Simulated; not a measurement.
Run report: Rb$_{3}$CrF$_{6}$ (charge +0.25), single-point calculation

Rb$_{3}$CrF$_{6}$ (P-1, 10 atoms in the cell, total charge +0.25), computed with DFT PBE, scalar-relativistic, plane waves, PAW, spin-polarised.

The structure derives from a Materials Project entry. Figures and captions count atoms from 1; the log counts them from 0 in places.

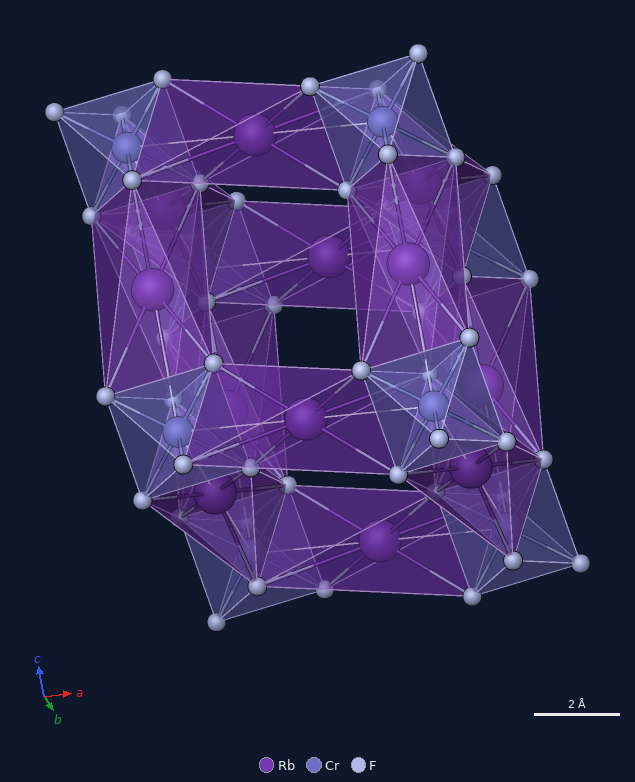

**Figure 1.** The structure as given in the input (polyhedral view of the cell of the calculation, seen at an oblique angle; polyhedra are completed across the faces of the cell).

## Input file
```yaml
crystal:
  lattice:
    - [7.029988, 0.0, 0.0]
    - [-1.831502, 6.805414, 0.0]
    - [-1.403922, -1.821713, 6.717628]
  atoms:
    - { symbol: Rb, position: [0.0, 0.0, 0.5] }
    - { symbol: Rb, position: [0.5, 0.0, 0.0] }
    - { symbol: Rb, position: [0.0, 0.5, 0.0] }
    - { symbol: Cr, position: [0.0, 0.0, 0.0], spin: 2.4 }
    - { symbol: F, position: [0.961506, 0.206015, 0.206425], spin: 0.01 }
    - { symbol: F, position: [0.038494, 0.793985, 0.793575], spin: 0.01 }
    - { symbol: F, position: [0.196785, 0.93577, 0.195318], spin: 0.01 }
    - { symbol: F, position: [0.803215, 0.06423, 0.804682], spin: 0.01 }
    - { symbol: F, position: [0.213727, 0.202285, 0.94225], spin: 0.02 }
    - { symbol: F, position: [0.786273, 0.797715, 0.05775], spin: 0.02 }
magnetization:
  spin_polarized: true
total_charge: 0.25
basis:
  ecutwfc: 420
  fft_grid_basis: typed
kpoints:
  mp_grid: { grid: [4, 4, 4] }
hamiltonian:
  xc: pbe
  pseudopotentials: { kind: paw }
scf:
  occupations: { method: gaussian, width: 0.05 }
output:
  forces: true
  stress: true
  eigenvalues: true
  bader: true
  write_density: true
  volumetric_format: npy
  populations: true
```

Machine: 2 threads of Arm Neoverse N1, 98 GiB of memory available, shared host.

Command:
```bash
dft run input.yaml --threads 2 --pin off --max-ram 4096MiB --backend cpu --events-out ev --progress --plain --runs-dir out
```

## What the program printed
```
Engine: dft, aarch64-unknown-linux-gnu
Pseudopotentials: kind: paw
Pseudopotential: Rb, paw, valence charge 9, recommended cutoff 420 eV (normal), Rb.paw
Pseudopotential: Cr, paw, valence charge 14, recommended cutoff 420 eV (normal), Cr.paw
Pseudopotential: F, paw, valence charge 7, recommended cutoff 420 eV (normal), F.paw
Functional definition: PBE
  parameter kappa = 0.804
  parameter beta = 0.06672455060314922
  exchange = pbe_x(kappa = kappa, mu = beta*pi^2/3)
  correlation = pbe_c(beta = beta)
Crystal: 10 atoms, lattice volume = 321.385 Å³
Basis set: ecut = 420 eV, 6267 PW (Γ), exchange–correlation on 96×96×96 points (8 copies of the dense FFT grid, shifted against one another)
Bands: 53, of which v1, the nominal top of the filled ones, is band 41 counted from 1 (40 counted from 0)
Symmetry: 2 space group operations
Space group: P-1 (ITA 2), of the structure as read, at distance tolerance 6.8e-5 Å
Magnetic group: BNS 2.4 (UNI 4), of the structure as read, at distance tolerance 6.8e-5 Å
k-points: 36 of 64
Non-local potential: Rb, projectors of the file, l = 0: 3, l = 1: 2, l = 2: 2
Non-local potential: Cr, projectors of the file, l = 0: 3, l = 1: 2, l = 2: 3, l = 3: 1
Non-local potential: F, projectors of the file, l = 0: 2, l = 1: 2, l = 2: 1
PAW form: soft (Blöchl's): semilocal exchange-correlation on the pseudo side does not see the compensation charge
PAW one-centre angular grid: Rb, 110 points (default); XC on 64 Gauss nodes
PAW one-centre angular grid: Cr, 590 points (default); XC on 64 Gauss nodes
PAW one-centre angular grid: F, 110 points (default); XC on 64 Gauss nodes
Initial density: superposition of atomic densities (chi_scale 0.1, normalization cell, long waves kept (reshape's long-wave potential 0.07 eV rms))
Starting moments: Σ|m| = 2.48 μB on 7 of 10 sites
Initial wavefunctions: pseudopotential atomic-orbital guess
Functional: x = pbe(κ = 0.804, μ = 0.2195149727645171), c = pbe(β = 0.06672455060314922)
SCF iter   1: F=—  HF=-18051.471777 eV  |F-HF|=—  |Δ(HF+E_count)|=         —  Δρ=6.54e-2 (↑6.54e-2 ↓5.02e-2)  dr2=3.62e1  dr2_m=9.61e-1  M=2.750 μB ∫|m|=3.082 μB  β_m=0.30  ethr=3.10e-3  ⟨swp⟩=8.2  Hψ=16797  notcnv=0  defer=27
Mixer restart at iter 1: flushing history
preconditioner: auto → none  [metal: Δε(μ)=0.007 eV  Ē_g=12.323 eV  σ=0.050 eV  W_gap=0.08  n_scr=50 (ndim 8)  ℏωp=17.2 eV  f_vac=0.386  D(μ)=8.62/eV (n_scr^D=58)  sad-step TF]
SCF iter   2: F=—  HF=-18040.616528 eV  |F-HF|=—  |Δ(HF+E_count)|=    1.09e1  Δρ=2.57e-2 (↑2.57e-2 ↓1.95e-2)  dr2=8.33e0  dr2_m=3.32e-1  M=2.750 μB ∫|m|=3.001 μB  β_m=0.39  ethr=3.10e-3  ⟨swp⟩=3.2  Hψ=8252  notcnv=0  defer=398
SCF iter   3: F=—  HF=-18038.510623 eV  |F-HF|=—  |Δ(HF+E_count)|=    2.11e0  Δρ=9.51e-3 (↑9.51e-3 ↓8.16e-3)  dr2=9.10e-1  dr2_m=8.28e-2  M=2.750 μB ∫|m|=2.971 μB  β_m=0.53  ethr=3.10e-3  ⟨swp⟩=3.4  Hψ=7508  notcnv=0  defer=423
SCF iter   4: F=—  HF=-18040.435261 eV  |F-HF|=—  |Δ(HF+E_count)|=    1.92e0  Δρ=5.54e-3 (↑4.47e-3 ↓5.54e-3)  dr2=3.41e-1  dr2_m=7.94e-3  M=2.750 μB ∫|m|=2.936 μB  β_m=0.58  ethr=1.10e-3  ⟨swp⟩=3.2  Hψ=7778  notcnv=0  defer=382
SCF iter   5: F=—  HF=-18040.795112 eV  |F-HF|=—  |Δ(HF+E_count)|=   3.60e-1  Δρ=2.62e-3 (↑2.62e-3 ↓1.88e-3)  dr2=2.43e-2  dr2_m=7.85e-3  M=2.750 μB ∫|m|=2.949 μB  β_m=0.60  ethr=4.12e-4  ⟨swp⟩=3.2  Hψ=8206  notcnv=0  defer=380
SCF iter   6: F=—  HF=-18040.871689 eV  |F-HF|=—  |Δ(HF+E_count)|=   7.66e-2  Δρ=7.01e-4 (↑6.74e-4 ↓7.01e-4)  dr2=1.66e-3  dr2_m=6.55e-4  M=2.750 μB ∫|m|=2.941 μB  β_m=0.75  ethr=2.94e-5  ⟨swp⟩=2.0  Hψ=7540  notcnv=0  defer=380
SCF iter   7: F=—  HF=-18040.871869 eV  |F-HF|=—  |Δ(HF+E_count)|=   1.81e-4  Δρ=2.60e-4 (↑2.60e-4 ↓1.17e-4)  dr2=1.41e-4  dr2_m=5.42e-5  M=2.750 μB ∫|m|=2.939 μB  β_m=0.87  ethr=2.00e-6  ⟨swp⟩=2.0  Hψ=6402  notcnv=0  defer=380
SCF iter   8: F=—  HF=-18040.871940 eV  |F-HF|=—  |Δ(HF+E_count)|=   7.08e-5  Δρ=1.62e-4 (↑1.62e-4 ↓8.55e-5)  dr2=6.66e-5  dr2_m=1.86e-5  M=2.750 μB ∫|m|=2.939 μB  β_m=0.94  ethr=1.70e-7  ⟨swp⟩=2.0  Hψ=6732  notcnv=0  defer=380
SCF iter   9: F=—  HF=-18040.872035 eV  |F-HF|=—  |Δ(HF+E_count)|=   9.52e-5  Δρ=1.90e-4 (↑1.90e-4 ↓1.42e-4)  dr2=1.81e-4  dr2_m=1.24e-5  M=2.750 μB ∫|m|=2.938 μB  β_m=0.94  ethr=8.05e-8  ⟨swp⟩=2.1  Hψ=6765  notcnv=0  defer=380
SCF iter  10: F=—  HF=-18040.872042 eV  |F-HF|=—  |Δ(HF+E_count)|=   6.64e-6  Δρ=8.33e-5 (↑8.33e-5 ↓5.20e-5)  dr2=3.69e-5  dr2_m=3.54e-6  M=2.750 μB ∫|m|=2.938 μB  β_m=0.94  ethr=8.05e-8  ⟨swp⟩=2.0  Hψ=6804  notcnv=0  defer=380
SCF iter  11: F=—  HF=-18040.872057 eV  |F-HF|=—  |Δ(HF+E_count)|=   1.50e-5  Δρ=9.59e-5 (↑9.59e-5 ↓8.61e-5)  dr2=7.63e-5  dr2_m=4.82e-7  M=2.750 μB ∫|m|=2.938 μB  β_m=0.71  ethr=4.46e-8  ⟨swp⟩=2.0  Hψ=6804  notcnv=0  defer=380
SCF iter  12: F=—  HF=-18040.872052 eV  |F-HF|=—  |Δ(HF+E_count)|=   5.26e-6  Δρ=3.00e-5 (↑3.00e-5 ↓1.83e-5)  dr2=4.10e-6  dr2_m=3.93e-7  M=2.750 μB ∫|m|=2.938 μB  β_m=0.85  ethr=4.46e-8  ⟨swp⟩=2.0  Hψ=6300  notcnv=0  defer=380
SCF iter  13: F=—  HF=-18040.872052 eV  |F-HF|=—  |Δ(HF+E_count)|=   4.71e-7  Δρ=1.51e-5 (↑1.51e-5 ↓5.67e-6)  dr2=4.06e-7  dr2_m=1.66e-7  M=2.750 μB ∫|m|=2.938 μB  β_m=0.93  ethr=4.96e-9  ⟨swp⟩=2.0  Hψ=6012  notcnv=0  defer=380
SCF iter  14: F=—  HF=-18040.872053 eV  |F-HF|=—  |Δ(HF+E_count)|=   6.24e-7  Δρ=1.52e-5 (↑1.52e-5 ↓1.32e-5)  dr2=1.51e-6  dr2_m=4.69e-8  M=2.750 μB ∫|m|=2.938 μB  β_m=0.93  ethr=4.90e-10  ⟨swp⟩=2.1  Hψ=6814  notcnv=0  defer=380
SCF iter  15: F=—  HF=-18040.872053 eV  |F-HF|=—  |Δ(HF+E_count)|=   1.86e-7  Δρ=6.09e-6 (↑6.09e-6 ↓2.51e-6)  dr2=8.56e-8  dr2_m=2.45e-8  M=2.750 μB ∫|m|=2.938 μB  β_m=0.89  ethr=4.90e-10  ⟨swp⟩=2.0  Hψ=6768  notcnv=0  defer=380
SCF iter  16: F=—  HF=-18040.872053 eV  |F-HF|=—  |Δ(HF+E_count)|=   3.26e-8  Δρ=2.87e-6 (↑2.87e-6 ↓1.51e-6)  dr2=3.85e-8  dr2_m=3.85e-9  M=2.750 μB ∫|m|=2.938 μB  β_m=0.80  ethr=1.03e-10  ⟨swp⟩=2.0  Hψ=6804  notcnv=0  defer=380
SCF iter  17: F=-18040.872053 eV  HF=-18040.872053 eV  |F-HF|=9.54e-9  |Δ(HF+E_count)|=   3.81e-9  Δρ=3.04e-6 (↑3.04e-6 ↓5.88e-7)  dr2=1.61e-8  dr2_m=6.43e-9  M=2.750 μB ∫|m|=2.938 μB  ethr=4.65e-11  ⟨swp⟩=12.0  Hψ=17523  notcnv=0
SCF 1 converged in 17 iterations: F = -18040.872053 eV  dr2 = 1.61e-8
  greatest PAW one-centre occupation: 1.000 electrons in one spin orbital (limit 2), on the Cr atom at site 3 (counted from 0), in its partial waves of l = 0
```

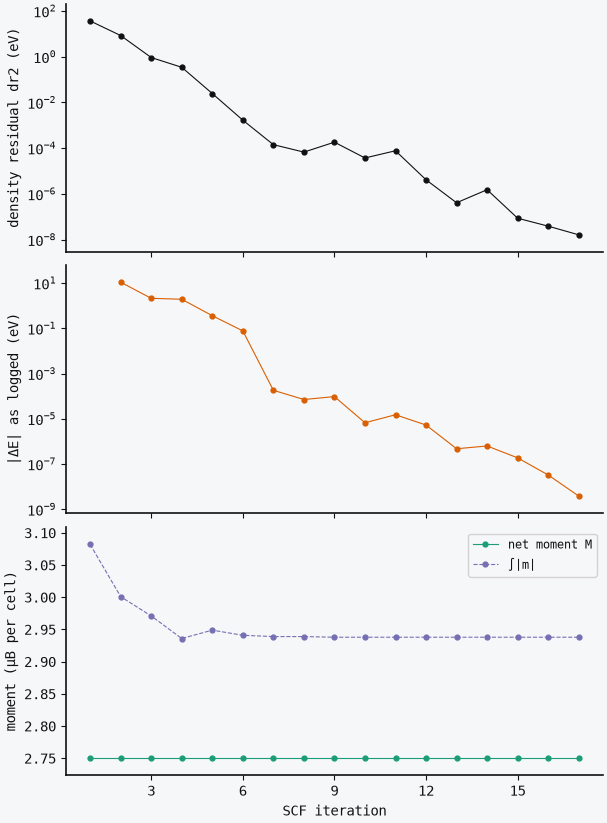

**Figure 2.** Convergence of the self-consistent field: density residual dr2, size of the energy change and magnetic moment against the SCF iteration. The residual falls unevenly and jumps up by a factor of two or more 3 times on the way down. The net moment stays at 2.8 μB per cell.

```
SCF converged after 17 iterations
Magnetization: 2.7500 μB (42.7500 up, 40.0000 down)
Absolute magnetization: 2.9496 μB (∫|ρ↑−ρ↓|, with the PAW one-centre terms)
Spin contamination: 0.0221 ħ² per cell (⟨S²⟩ above its minimum at these occupations)
Per-site moments (μB) at R_I (Å): [(0.0002095520242606969, 1.1443566462656274), (0.00017915666862713858, 1.1361359159870832), (0.0002510748435166749, 1.1351067520734088), (2.2337003185369757, 0.8060050247376015), (0.009900628677175205, 0.8098940153710441), (0.009900628677175142, 0.8098940153710439), (0.012174357204859473, 0.8099467179541711), (0.012174357204859501, 0.8099467179541711), (0.007939246906624953, 0.8060050247376015), (0.00793924690662484, 0.8060050247376016)]
Free energy (F): -18040.872053 eV
Harris-Foulkes:  -18040.872053 eV  (|F-HF|=9.54e-9)
Internal energy: -18040.859190 eV  (E = F + TS)
E sigma→0 (E₀):  -18040.865621 eV
Entropy (-TS):   -0.012863 eV (-1.286 meV/atom)
Fermi energy:    0.389751 eV
--- Per-component energies (eV) ---
  E_band       = -1077.837289
  E_kinetic    = 2151.205408
  E_local      = -13366.338569  (includes V_loc(G=0)·N_el)
  E_nonlocal   = 1037.321072
  E_hartree    = 5520.947254
  E_xc         = -1009.330754
  E_vxc        = -1201.012911  (∫ρ·V_xc dr)
  E_paw        = -10249.208824  (= ΣΔE_a)
  E_vpaw       = -740.925253  (= ΣTr[D̂ρ^β])
  E_aug_tail   = 0.012841  (compensation charges beyond the density's cutoff)
  E_ewald      = -2125.467618
  E_smearing   = -0.012863  (= −TS)
  E_closure    = 0.000000  (closes the sum)
  E_deformation_potential = 1.800886  (in the stress; not in F)
  Σ components = -18040.872053   (vs F -18040.872053, Δ=0.00e0)
--- Forces (eV/Å), atoms counted from 1 ---
  atom   1  Rb     0.00000000     0.00000000     0.00000000
  atom   2  Rb     0.00000000     0.00000000     0.00000000
  atom   3  Rb     0.00000000     0.00000000     0.00000000
  atom   4  Cr     0.00000000     0.00000000     0.00000000
  atom   5  F      0.27459276    -0.37913939    -0.48353920
  atom   6  F     -0.27459276     0.37913939     0.48353920
  atom   7  F     -0.37469605     0.25016041    -0.37486634
  atom   8  F      0.37469605    -0.25016041     0.37486634
  atom   9  F     -0.46424931    -0.46223082     0.13715349
  atom  10  F      0.46424931     0.46223082    -0.13715349
  max |Σ_I F_I| component: 0.00e0 eV/Å
--- Stress (GPa, compression-positive) ---
       -0.699587       0.164141       0.124725
        0.164138      -0.725851      -0.048371
        0.124721      -0.048372      -0.856136
  P = ⅓ Tr σ = -0.7605 GPa (-7.605 kbar)
--- Band table (eV; the first three rows and the last of 72) ---
  k-point 0 ↑: bands = ["-72.4955", "-43.8374", "-43.8203", "-43.7563", "-24.9087", "-24.8709", "-24.8566", "-21.7453", "-21.4654", "-21.4390", "-21.4363", "-21.4165", "-21.3750", "-9.1789", "-9.1229", "-9.1004", "-9.0394", "-9.0277", "-8.9931", "-8.9358", "-8.9336", "-8.8005", "-4.5269", "-4.2807", "-4.2610", "-4.1516", "-4.1327", "-3.9227", "-3.5033", "-3.4887", "-3.4669", "-2.6363", "-2.5540", "-2.5427", "-2.4114", "-2.3873", "-2.3169", "-2.2987", "-2.2575", "-2.2077", "0.2760", "0.2901", "0.3466", "2.8139", "2.8440", "3.6020", "6.1347", "6.2218", "7.2346", "7.3056", "7.4766", "7.6230", "7.7704"]
  k-point 1 ↑: bands = ["-72.4955", "-43.8374", "-43.8203", "-43.7563", "-24.9031", "-24.8756", "-24.8571", "-21.7568", "-21.4624", "-21.4397", "-21.4294", "-21.4173", "-21.3719", "-9.1675", "-9.1092", "-9.0883", "-9.0406", "-9.0225", "-8.9946", "-8.9556", "-8.9407", "-8.8336", "-4.5169", "-4.2748", "-4.2547", "-4.1119", "-4.0195", "-3.8990", "-3.5356", "-3.5139", "-3.4734", "-2.6936", "-2.5864", "-2.5453", "-2.4781", "-2.3714", "-2.3517", "-2.3072", "-2.2439", "-2.1962", "0.2859", "0.2955", "0.3519", "2.8242", "2.8567", "3.8826", "5.6088", "6.3238", "6.8979", "7.1635", "7.6673", "7.7486", "7.7850"]
  k-point 2 ↑: bands = ["-72.4955", "-43.8374", "-43.8203", "-43.7563", "-24.8928", "-24.8852", "-24.8574", "-21.7676", "-21.4603", "-21.4404", "-21.4219", "-21.4191", "-21.3682", "-9.1586", "-9.0753", "-9.0722", "-9.0525", "-9.0344", "-8.9823", "-8.9635", "-8.9608", "-8.8735", "-4.5070", "-4.2702", "-4.2483", "-4.0890", "-3.8897", "-3.8062", "-3.6194", "-3.5386", "-3.4800", "-2.7388", "-2.6436", "-2.5932", "-2.5412", "-2.3655", "-2.3364", "-2.3145", "-2.2304", "-2.1874", "0.2948", "0.3012", "0.3572", "2.8323", "2.8700", "4.5803", "4.6960", "6.5666", "6.6601", "7.3867", "7.4200", "7.5701", "7.6391"]
  k-point 35 ↓: bands = ["-69.6703", "-41.1308", "-41.0793", "-40.9369", "-24.8866", "-24.8829", "-24.8622", "-21.7892", "-21.4250", "-21.4082", "-21.4058", "-21.3800", "-21.3247", "-9.2002", "-9.1519", "-9.1369", "-9.0431", "-9.0255", "-9.0072", "-8.9365", "-8.9145", "-8.7704", "-4.3811", "-4.0229", "-4.0017", "-3.6863", "-3.6620", "-3.5317", "-3.4421", "-3.2116", "-3.1887", "-2.9094", "-2.6959", "-2.6772", "-2.5939", "-2.5676", "-2.4758", "-2.1189", "-2.1067", "-2.0926", "3.0777", "3.2756", "3.2873", "4.0305", "4.0456", "5.4634", "5.6207", "5.8052", "5.9213", "6.0827", "7.1495", "7.2714", "7.5643"]
--- Löwdin populations: 10 sites ---
  site symbol       q [e]    m [muB]
     0     Rb      8.0921     0.0043
     1     Rb      8.0926     0.0045
     2     Rb      8.0939     0.0048
     3     Cr     12.4560     2.5340
     4      F      7.6100     0.0185
     5      F      7.6100     0.0185
     6      F      7.6140     0.0213
     7      F      7.6140     0.0213
     8      F      7.6011     0.0160
     9      F      7.6011     0.0160
  spilling = 0.004412 (of n_electrons = 82.750000)
--- Bader charges: 10 sites ---
  site symbol  charge [e]  shift [e]    m [muB]
     0     Rb      0.9154     0.0000     0.0016
     1     Rb      0.9121     0.0000     0.0016
     2     Rb      0.9130     0.0000     0.0018
     3     Cr      1.9821     0.0016     2.5833
     4      F     -0.7463     0.0003     0.0268
     5      F     -0.7463     0.0003     0.0268
     6      F     -0.7493     0.0003     0.0294
     7      F     -0.7493     0.0003     0.0294
     8      F     -0.7406     0.0003     0.0247
     9      F     -0.7406     0.0003     0.0247
  estimated error of the sums over rays = 1.9e-4 e
```

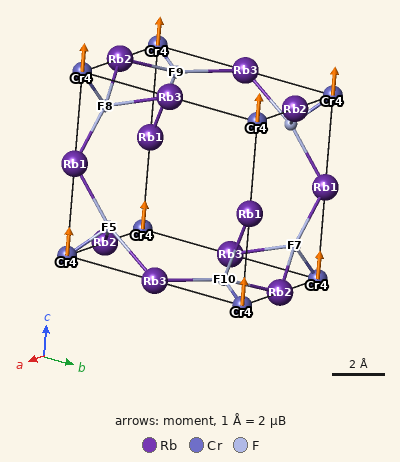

**Figure 3.** Magnetic moments of the sites as orange arrows (ball-and-stick view of the cell of the calculation, seen slightly off an axis; atoms are numbered from 1 in the order of the input); small moments hardly show. The run is collinear, so the axis drawn is arbitrary. Site moments: Cr4 (2.23 μB). They are counted near the atoms and needn't add up to the moment of the cell.

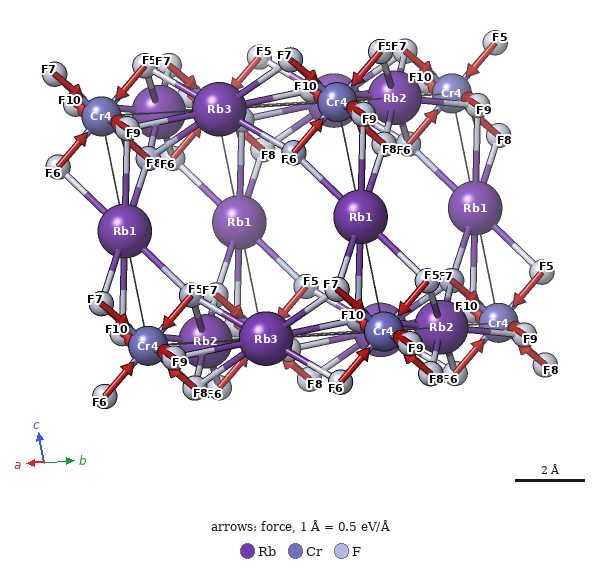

**Figure 4.** Forces on the atoms as red arrows (ball-and-stick view of the cell of the calculation, seen at an oblique angle; neighbours outside the cell are drawn fainter; atoms are numbered from 1 in the order of the input). The largest act on F5, F6, F9, F10 (0.67 eV/Å); F7, F8 (0.59 eV/Å). The geometry is not a stationary point of this energy.

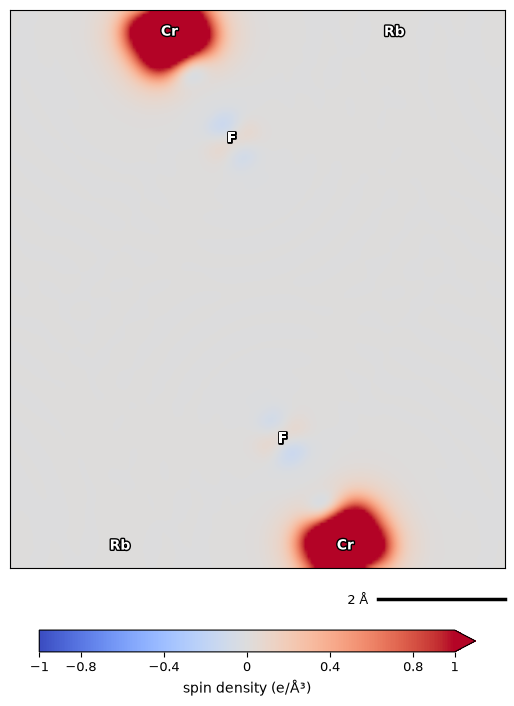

**Figure 5.** Spin density (up minus down) on the (11̄0) plane of the conventional cell. The cell of the calculation (10 atoms) carries 2.7 μB net. The fields are those of the smooth PAW valence density.

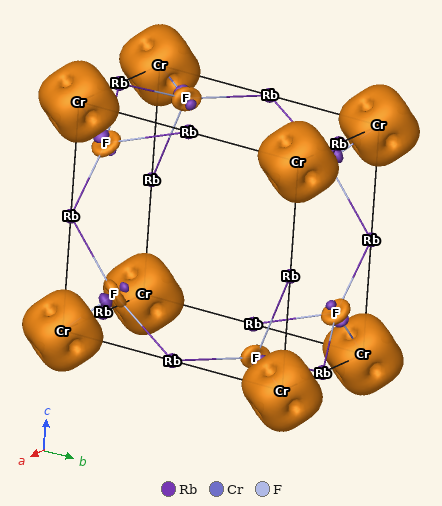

**Figure 6.** Isosurfaces of the spin density (up minus down) at +0.04 (orange) and −0.04 e/Å³ (purple), seen slightly off an axis. Sticks mark near contacts. The outline is the cell set on symmetry axes. The cell of the calculation (10 atoms) carries 2.7 μB net.

## Summary

- outcome: converged
- space group (tolerance 0.01 Å): P-1 (2)
- electrons treated: 82.750
- free energy: −18040.8721 eV
- Fermi energy: 0.390 eV
- gap on the k-point mesh: none (metallic)
- net moment of the cell: 2.75 μB
- integrated absolute moment: 2.95 μB
- pressure: −0.76 GPa
- largest force (length of the vector): 0.673 eV/Å
- wall time: 3.2 min (CPU time 6.3 min)
- peak memory: 1.1 GiB
